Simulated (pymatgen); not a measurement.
# Reading strain from powder lines: KC₈

KC₈, orthorhombic, space group Fddd (No. 70), with a = 4.956 Å, b = 8.582 Å and c = 21.064 Å (computed by DFT). Kinematic patterns for Co Kα radiation (1.7903 Å), computed for this cell and for copies with all axes scaled by +0.5 % and +1.0 %.

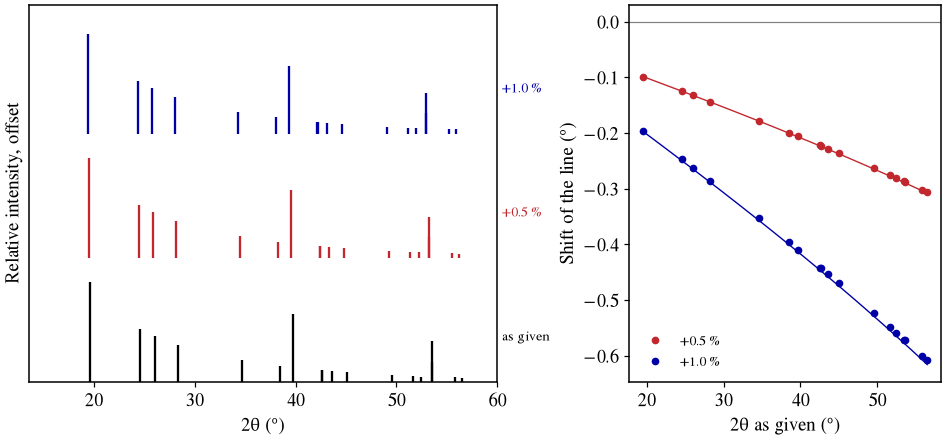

When every axis grows by 1.0 %, (004) at 19.57° moves by −0.20° and (0 2 10) at 56.51° by −0.61°. Differentiating Bragg's law gives Δ(2θ) = −2 tan θ · Δd/d (the curves on the right), so the same strain shifts lines at high angles most. That's why lattice constants are best taken from them.

Measured cost of the runs behind these results (pymatgen, X-ray powder pattern, KC8): 3 runs, 1.4 to 1.6 s each, on 1 thread of Arm Neoverse V1, shared host.
